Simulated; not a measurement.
# Band structure of CuI

CuI in the tetragonal space group P4/nmm, a = 4.090 Å and c = 6.551 Å. The bands below were taken from an LDA calculation by the program (a plane-wave cutoff of 420 eV and 8 × 8 × 4 k-points). Dots are the computed points. Zero is the top of the valence band.

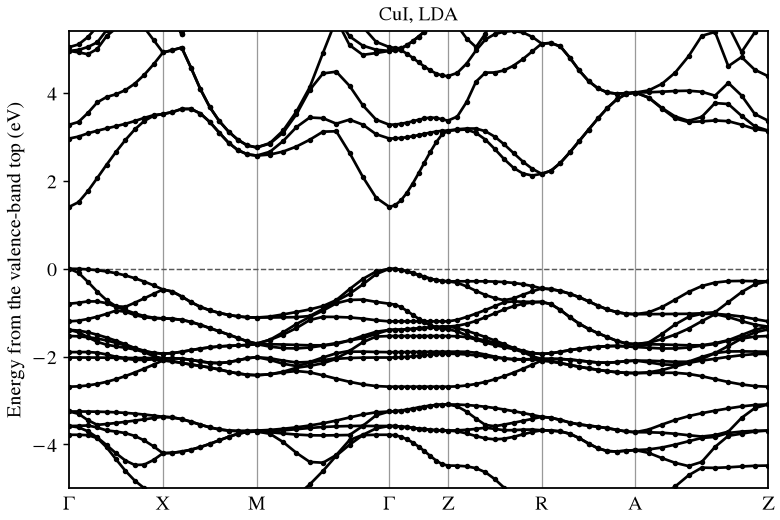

Both band edges lie at Γ on this path. The gap is 1.41 eV and direct on this path, to within 0.01 eV. The uppermost set of filled bands, ten in number, spans 2.7 eV on these lines. Gaps from LDA tend to fall short of measured ones, often by a third or more. The run leaves out spin–orbit coupling, which for I splits and shifts bands noticeably. This is not the usual form of CuI, which has the space group F4̄3m.

| point | highest filled (eV) | lowest empty (eV) | difference (eV) |
| --- | --- | --- | --- |
| Γ | 0.00 | 1.41 | 1.41 |
| X | −0.47 | 3.52 | 3.99 |
| M | −1.11 | 2.57 | 3.69 |
| Z | −0.29 | 3.14 | 3.42 |
| R | −0.45 | 2.16 | 2.61 |
| A | −1.04 | 4.01 | 5.04 |

Measured cost: 13 s on 4 threads of Arm Neoverse V1, shared host (SCF and bands, LDA, CuI, 4 atoms, k-mesh 8×8×4, cutoff 420 eV).
